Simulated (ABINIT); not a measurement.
# How the form of the self-energy moves the gap of InP (F-43m), part 2 of 2

How much does the gap of InP (F-43m) depend on the approximation to the self-energy?

ABINIT 10.8.3.22 (patched build); LDA and many-body steps on it, plane waves. Known limits of the many-body steps: not at the basis limit; exchange with frozen shells missing; screening runs away on this mesh; no spin-orbit coupling; coarse k mesh.

So far. Step 6 (G0W0, von der Linden-Horsch plasmon pole): Against G0W0 in ABINIT (4×4×4 mesh, 47 bands, screening to 122.5 eV, Godby-Needs plasmon pole), the gap moves by −0.028 eV. Step 7 (G0W0, Engel-Farid plasmon pole): Against G0W0 in ABINIT (4×4×4 mesh, 47 bands, screening to 122.5 eV, Godby-Needs plasmon pole), the gap moves by −0.068 eV.

The database entry behind the starting cell differs from later determinations by our own check (0.1 to 0.3 % short, probably kX units), so it need not match the best structure at ambient conditions.

## Step 8: One-shot SEX

This step: one-shot SEX on LDA, plane waves, norm-conserving pseudopotentials.

Input file run.abi:

```
acell 3*1.0 Angstrom
rprim 
  0.000000000000 2.930500000000 2.930500000000
  2.930500000000 -0.000000000000 2.930500000000
  2.930500000000 2.930500000000 0.000000000000
ntypat 2
znucl 49 15
natom 2
typat 1 2
xred 
  0.000000000000 0.000000000000 0.000000000000
  0.250000000000 0.250000000000 0.250000000000
pp_dirpath "pseudos"
pseudos "In.upf, P.upf"
ecut 31
ngkpt 4 4 4
nshiftk 1
shiftk 0 0 0
kptopt 1
chksymbreak 0
istwfk *1
occopt 1
irdwfk 1
optdriver 4
nband 47
gwcalctyp 6
ecutsigx 31
symsigma 1
nkptgw 1
kptgw 
  0.0000000000 0.0000000000 0.0000000000
bdgw 
  7 13
ecuteps 4.5
irdscr 1
indata_prefix "in"
outdata_prefix "out"
tmpdata_prefix "tmp"
```

Command:

```sh
> abinit run.abi > log
```

Numbers of over 12 decimals in the logs are rounded to 6 here.

Log:

```text
.Version 10.8.3.22 of ABINIT. v10.8.2 released Aug 2026.

 Symmetries : space group F-4 3 m (#216); Bravais cF (face-center cubic)
[... echo of the input left out ...]
== DATASET  1 ==================================================================
-   mpi_nproc: 1, omp_nthreads: -1 (-1 if OMP is not activated)

--- !DatasetInfo
iteration_state: {dtset: 1, }
dimensions: {natom: 2, nkpt: 8, mband: 47, nsppol: 1, nspinor: 1, nspden: 1, mpw: 2826, }
cutoff_energies: {ecut:  31.0, pawecutdg:  -1.0, }
[...]
11   8.264 -10.509  -6.421   3.385   1.000   0.000  -3.036   7.473  15.738
       12   8.264 -10.509  -6.421   3.385   1.000   0.000  -3.036   7.473  15.738
       13   8.264 -10.509  -6.421   3.385   1.000   0.000  -3.036   7.473  15.738

== END DATASET(S) ==============================================================
================================================================================

 -outvars: echo values of variables after computation  --------
           etotal      0.0000000000E+00
            nband          47
             nkpt           8
          spgroup         216
 [... the other variables as echoed above ...]

 Calculation completed.
```

It took 3.4 s on 1 MPI rank of Intel Xeon Platinum 8259CL at 2.50GHz (Skylake/Cascade Lake), shared host; peak memory 0.19 GiB.

This step gave:

```yaml
quasiparticle_gap_on_the_points_computed: 0.4570 eV
starting_gap_on_the_mesh: 0.4833 eV
k_of_the_valence_top: 0, 0, 0
k_of_the_conduction_bottom: 0, 0, 0
least_direct_quasiparticle_gap_on_the_computed_points: 0.4570 eV
```

Against G0W0 in ABINIT (4×4×4 mesh, 47 bands, screening to 122.5 eV, Godby-Needs plasmon pole), the gap moves by −0.490 eV.

## Step 9: One-shot COHSEX

This step: one-shot COHSEX on LDA, plane waves, norm-conserving pseudopotentials.

Changes to run.abi since step 8:

```diff
@@ -25,3 +25,3 @@
 nband 47
-gwcalctyp 6
+gwcalctyp 7
 ecutsigx 31
```

Command:

```sh
> abinit run.abi > log
```

Log:

```text
.Version 10.8.3.22 of ABINIT. v10.8.2 released Aug 2026.

 Symmetries : space group F-4 3 m (#216); Bravais cF (face-center cubic)
[... echo of the input left out ...]
== DATASET  1 ==================================================================
-   mpi_nproc: 1, omp_nthreads: -1 (-1 if OMP is not activated)

--- !DatasetInfo
iteration_state: {dtset: 1, }
dimensions: {natom: 2, nkpt: 8, mband: 47, nsppol: 1, nspinor: 1, nspden: 1, mpw: 2826, }
cutoff_energies: {ecut:  31.0, pawecutdg:  -1.0, }
[...]
11   8.264 -10.509  -6.421  -5.188   1.000   0.000 -11.609  -1.099   7.165
       12   8.264 -10.509  -6.421  -5.188   1.000   0.000 -11.609  -1.099   7.165
       13   8.264 -10.509  -6.421  -5.188   1.000   0.000 -11.609  -1.099   7.165

== END DATASET(S) ==============================================================
================================================================================

 -outvars: echo values of variables after computation  --------
           etotal      0.0000000000E+00
            nband          47
             nkpt           8
          spgroup         216
 [... the other variables as echoed above ...]

 Calculation completed.
```

Wall time 3.4 s (1 MPI rank); peak memory 0.19 GiB.

Numbers from this step:

```yaml
quasiparticle_gap_on_the_points_computed: 1.296 eV
starting_gap_on_the_mesh: 0.4833 eV
k_of_the_valence_top: 0, 0, 0
k_of_the_conduction_bottom: 0, 0, 0
least_direct_quasiparticle_gap_on_the_computed_points: 1.296 eV
```

Against G0W0 in ABINIT (4×4×4 mesh, 47 bands, screening to 122.5 eV, Godby-Needs plasmon pole), the gap moves by +0.349 eV.

## Step 10: One-shot Hartree-Fock

This step: one-shot Hartree-Fock on LDA, plane waves, norm-conserving pseudopotentials.

Changes to run.abi since step 9:

```diff
@@ -24,4 +24,4 @@
 optdriver 4
-nband 47
-gwcalctyp 7
+nband 13
+gwcalctyp 5
 ecutsigx 31
@@ -33,4 +33,3 @@
   7 13
-ecuteps 4.5
-irdscr 1
+ixc_sigma 40
 indata_prefix "in"
```

Command:

```sh
> abinit run.abi > log
```

Log:

```text
.Version 10.8.3.22 of ABINIT. v10.8.2 released Aug 2026.

 Symmetries : space group F-4 3 m (#216); Bravais cF (face-center cubic)
[... echo of the input left out ...]
== DATASET  1 ==================================================================
-   mpi_nproc: 1, omp_nthreads: -1 (-1 if OMP is not activated)

--- !DatasetInfo
iteration_state: {dtset: 1, }
dimensions: {natom: 2, nkpt: 8, mband: 13, nsppol: 1, nspinor: 1, nspden: 1, mpw: 2826, }
cutoff_energies: {ecut:  31.0, pawecutdg:  -1.0, }
[...]
11   8.264 -10.509  -6.421   0.000   1.000   0.000  -6.421   4.088  12.352
       12   8.264 -10.509  -6.421   0.000   1.000   0.000  -6.421   4.088  12.352
       13   8.264 -10.509  -6.421   0.000   1.000   0.000  -6.421   4.088  12.352

== END DATASET(S) ==============================================================
================================================================================

 -outvars: echo values of variables after computation  --------
           etotal      0.0000000000E+00
            nband          13
             nkpt           8
          spgroup         216
 [... the other variables as echoed above ...]

 Calculation completed.
```

Wall time 3.1 s (1 MPI rank); peak memory 0.17 GiB.

Numbers from this step:

| Item | Value |
| --- | --- |
| quasiparticle gap on the points computed | 6.098 eV |
| starting gap on the mesh | 0.4833 eV |
| k of the valence top | 0, 0, 0 |
| k of the conduction bottom | 0, 0, 0 |
| least direct quasiparticle gap on the computed points | 6.098 eV |

Against G0W0 in ABINIT (4×4×4 mesh, 47 bands, screening to 122.5 eV, Godby-Needs plasmon pole), the gap moves by +5.151 eV.

## Step 11: Side by side

Times are wall times on 1 MPI rank of Intel Xeon Platinum 8259CL at 2.50GHz (Skylake/Cascade Lake), shared host, good to a factor of about two. A run's time includes the screening step that it read.

| run | mesh | bands | screening cutoff (eV) | DFT gap (eV) | gap on the mesh (eV) | direct (eV) | ε∞ used | time |
| --- | --- | --- | --- | --- | --- | --- | --- | --- |
| G0W0, Godby-Needs plasmon pole | 4×4×4 | 47 | 122.5 | 0.483 | 0.947 | 0.947 | 105.04 | 34 s |
| G0W0, Hybertsen-Louie plasmon pole | 4×4×4 | 47 | 122.5 | 0.483 | 0.959 | 0.959 | 105.04 | 35 s |
| G0W0, von der Linden-Horsch plasmon pole | 4×4×4 | 47 | 122.5 | 0.483 | 0.919 | 0.919 | 105.04 | 32 s |
| G0W0, Engel-Farid plasmon pole | 4×4×4 | 47 | 122.5 | 0.483 | 0.879 | 0.879 | 105.04 | 32 s |
| one-shot SEX | 4×4×4 | 47 | 122.5 | 0.483 | 0.457 | 0.457 | 105.04 | 30 s |
| one-shot COHSEX | 4×4×4 | 47 | 122.5 | 0.483 | 1.296 | 1.296 | 105.04 | 30 s |
| one-shot Hartree-Fock | 4×4×4 | - | - | 0.483 | 6.098 | 6.098 | - | 3.1 s |

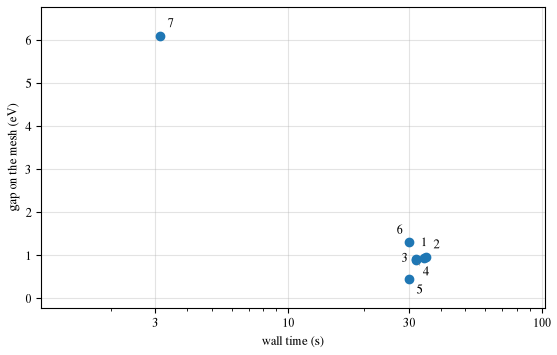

Result against wall time. Points are numbered: 1 G0W0, Godby-Needs plasmon ; 2 G0W0, Hybertsen-Louie plas; 3 G0W0, von der Linden-Horsc; 4 G0W0, Engel-Farid plasmon ; 5 one-shot SEX; 6 one-shot COHSEX; 7 one-shot Hartree-Fock.

## Step 12: Summary of results

```
G0W0, Godby-Needs plasmon pole           : 0.947 eV
G0W0, Hybertsen-Louie plasmon pole       : 0.959 eV
G0W0, von der Linden-Horsch plasmon pole : 0.919 eV
G0W0, Engel-Farid plasmon pole           : 0.879 eV
one-shot SEX                             : 0.457 eV
one-shot COHSEX                          : 1.296 eV
one-shot Hartree-Fock                    : 6.098 eV
known limits                             : not at the basis limit; exchange with frozen shells missing; screening runs away on this mesh; no spin-orbit coupling; coarse k mesh
```

In words: G0W0, Hybertsen-Louie plasmon pole: +0.012 eV against G0W0, Godby-Needs plasmon pole. G0W0, von der Linden-Horsch plasmon pole: −0.028 eV against G0W0, Godby-Needs plasmon pole. G0W0, Engel-Farid plasmon pole: −0.068 eV against G0W0, Godby-Needs plasmon pole. One-shot SEX: −0.490 eV against G0W0, Godby-Needs plasmon pole. One-shot COHSEX: +0.349 eV against G0W0, Godby-Needs plasmon pole. One-shot Hartree-Fock: +5.151 eV against G0W0, Godby-Needs plasmon pole. Bare exchange alone opens the gap to 6.10 eV; against G0W0, correlation takes back 5.15 eV. Static COHSEX lies above G0W0: it lacks the factor Z and overstates the Coulomb hole of the filled states. Bands and cutoff are finite, so the gap is not at the basis limit. The miss can reach some tenths of an eV and take either sign; the mesh is an error of its own. In the G0W0 runs levels were corrected at 1 k point alone, so a gap called «on the mesh» is the least over those, and an edge elsewhere would be missed. The 4×4×4 mesh is coarse for this cell, which bears on the long-range parts of exchange and screening. The norm-conserving file of at least one element keeps a d shell over frozen s and p shells of the same row. Exchange with those shells is missing from the self-energy, an error of 0.3 to 0.9 eV in cases checked, whose sign depends on which edge lies on those atoms. For the LDA start: On this mesh the RPA ε∞ passes 90, more than nearly any semiconductor shows; a coarse mesh does this where one point with a narrow direct gap carries much weight. The screening is then too strong, and the G0W0 gap should not be taken as the material's. The many-body steps are scalar-relativistic: spin-orbit coupling is not in them.

[Paths, hosts, dates, memory and timing lines, banners, echoed tables and standing remarks are left out of the program output.]

[Logs are printed without paths, hosts, clocks, repeated set-up lines and the standing remarks that a program may print on its own settings, such as how far it seeks lower states.]

[Runs of the session that timed out or met a known fault of the program may be left out.]

[Hosts, paths, dates, database ids (printed as entryN), source tags and the programs' standing remarks are cut or masked in the printed files.]

[G0W0 gaps are taken among the corrected bands and points alone; a level outside them can change the order at an edge.]

[Where the unnamed code stands beside ABINIT at settings called matched, ABINIT's density can come from a denser mesh and the files from another edition; pairs whose starting gaps differed by over 0.03 eV were left out, so agreement reads better than it is.]
